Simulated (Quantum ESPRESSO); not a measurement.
# Which axis? Three views of K₃Sb

K₃Sb (space group P6₃/mmc, No. 194), a = 6.119 Å and c = 10.864 Å. This is the relaxed structure, by PBE in Quantum ESPRESSO.

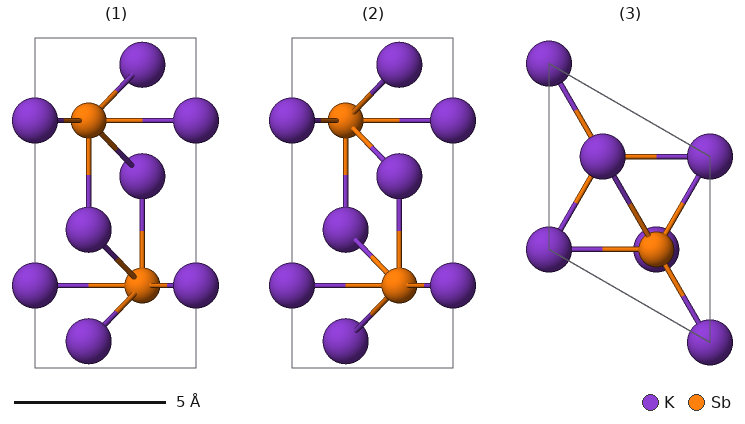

## Read from the plot

1. Which panel looks down c?

## Answers

1. Panel (3). Down c the outline of a hexagonal cell is a rhombus with angles of 60° and 120°, 6.12 Å on a side. The other two show rectangles of 5.30 by 10.86 Å, since a and b make an angle of 120° and so one of them is seen foreshortened.

Atoms that lie behind one another merge in such a view: the 14 balls drawn show at 10 places down a, 10 places down b and 6 places down c.

Measured cost: 30 min on 4 MPI ranks of Arm Neoverse V1, shared host (Quantum ESPRESSO's pw.x, cell relaxation, PBE, K3Sb, 8 atoms, k-mesh 6×6×4, cutoff 884.4 eV).

[This study's Quantum ESPRESSO runs used version 7.5.]
